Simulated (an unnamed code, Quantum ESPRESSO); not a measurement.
# Sr (Strontium): heat capacity C_V against temperature, fitted and tested on a withheld row

This is not the structure that Sr takes at ambient pressure and room temperature (fcc); it is a model or a phase of other conditions.

The database entry behind the starting cell lists a temperature of 901 K, so it need not match the best structure at ambient conditions.

System: Sr (Strontium), 1 Sr in the cell, space group Im-3m. Cell as run: a = 3.965, b = 3.965, c = 3.965 Å, angles 70.5, 109.5, 70.5°, 1 atoms.

Method: DFT LDA, scalar-relativistic, plane waves, PseudoDojo norm-conserving pseudopotentials (Quantum ESPRESSO 7.5). Settings shared by all rows: cutoff 68 Ry, 12×12×12 k-mesh, Marzari-Vanderbilt occupations, smearing width 0.02 Ry, 4×4×4 q-mesh, acoustic sum rule “crystal”, DOS mesh 14×14×14. λ is 0.22 by Gaussian broadening on the dense mesh and 0.19 by the unnamed code's sums without a broadening; neither is converged in the meshes. These are harmonic frequencies at zero temperature: anharmonic shifts and linewidths and thermal expansion are left out. The cutoff lies under the value recommended for these files.

Harmonic thermodynamic functions per atom, summed over the density of states scaled to three modes an atom; melting is ignored.

Computed values, one withheld:

```csv
temperature (K),heat capacity C_V (J/mol-atom/K)
0,0.00
50,17.21
100,22.56
200,24.31
300,24.66
400,24.78
500,24.84
600,24.87
700,24.89
800,24.91
900,24.91
1000,?
```

Choose a law, fit it, and give the withheld heat capacity C_V (temperature = 1000 K).

**Law.** At high temperature the harmonic heat capacity approaches 3R as C_V = 3R (1 − Θ²/20T² + b/T⁴), a parabola in 1/T², with Θ the second-moment Debye temperature. Only rows above 0.85 × 3R are used. In symbols, C_V = c0 + c1 w + c2 w², w = 10⁴/T², with heat capacity C_V in J/mol-atom/K.

**Fit.** Least squares on 9 rows gives c0 = 24.9437, c1 = -2.5869 and c2 = 0.20322.

```csv
temperature (K),w,computed,fit,computed − fit
100,1,22.56,22.560,0.000
200,0.25,24.31,24.310,0.000
300,0.11111,24.66,24.659,0.001
400,0.0625,24.78,24.783,-0.003
500,0.04,24.84,24.841,-0.001
600,0.027778,24.87,24.872,-0.002
700,0.020408,24.89,24.891,-0.001
800,0.015625,24.91,24.903,0.007
900,0.012346,24.91,24.912,-0.002
```

The intercept, 24.94, stands against 3R = 24.94 J/(mol K). From the linear term, Θ = √(−20 × 10⁴ c1 / c0) = 144 K.

**Prediction.** At temperature = 1000 K, w = 0.01, so the law predicts 24.918 J/mol-atom/K. The computed value is 24.92 J/mol-atom/K, within one unit of its last digit of the prediction. The row lies beyond the fitted rows, so this is an extrapolation. The miss is of the size of the rounding of the printed values.

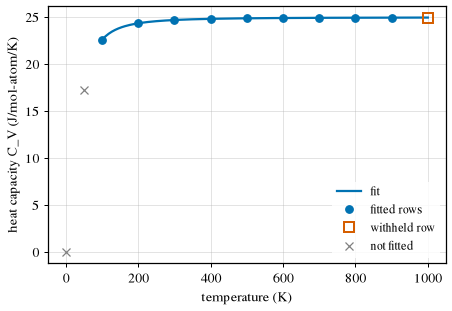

The rows, the fitted law and the withheld row.

Measured cost of this study's runs, whether or not they are used above (LDA, Sr, 1 atom, k-mesh 12×12×12, cutoff 68 Ry, q-mesh 4×4×4), on shared hosts:

| program | run | hardware | wall time |
| --- | --- | --- | --- |
| Quantum ESPRESSO's ph.x | phonons by linear response | 4 MPI ranks of Arm Neoverse V2 | 32 min |
| Quantum ESPRESSO's matdyn.x | phonon density of states, Eliashberg function | 1 thread of Arm Neoverse V2 | 2.1 s |

Each time is that of one step. Some steps read the files of earlier runs, which need not all be listed here.

[Host names and launcher messages were left out of these logs when they were recorded.]

[Logs are printed without paths, hosts, clocks, repeated set-up lines and the standing remarks that a program may print on its own settings, such as how far it seeks lower states.]

[Hosts, paths, dates, database ids (printed as entryN), source tags and the programs' standing remarks are cut or masked in the printed files.]
